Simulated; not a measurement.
# Where the states of PtSe₂ lie

Sudovikovite (PtSe₂) (space group P3̄m1, No. 164); a = 3.724 Å and c = 5.062 Å. Computed with PBEsol (a plane-wave cutoff of 420 eV and 12 × 12 × 6 k-points); the density of states was taken on 12 × 12 × 8 k-points. The curves are smoothed (Gaussian, σ = 0.1 eV). Zero is the Fermi level.

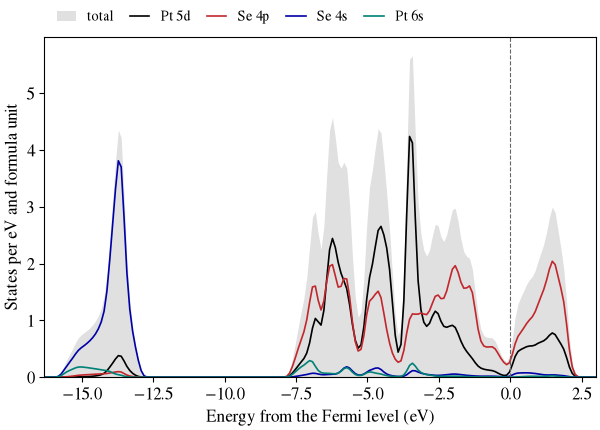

At the Fermi level the density of states is 0.45 states per eV and formula unit, mostly Se 4p (65 %) with Pt 5d (27 %). That is read off the smoothed curve; the run's unsmoothed value, 0.28, hangs more on the mesh. The Fermi level lies at a dip of the curve, which within 1.5 eV rises to 2.1 below and 3.0 above. The highest peak of filled states in the plot, at about −3.4 eV, is mostly Pt 5d (71 %) with Se 4p (22 %). From the Fermi level filled states run without a break down to −7.7 eV; the lowest 1 eV of this range is a mix of Se 4p (57 %), Pt 5d (28 %) and Pt 6s (12 %).

The run has no spin–orbit coupling, which matters for Pt.

Cost of the run (SCF and DOS, PBEsol, PtSe2, 3 atoms, k-mesh 12×12×6, cutoff 420 eV, dense mesh 12×12×8): 3.6 s of wall time on 4 threads of Intel Xeon 6975P-C (Granite Rapids), shared host.
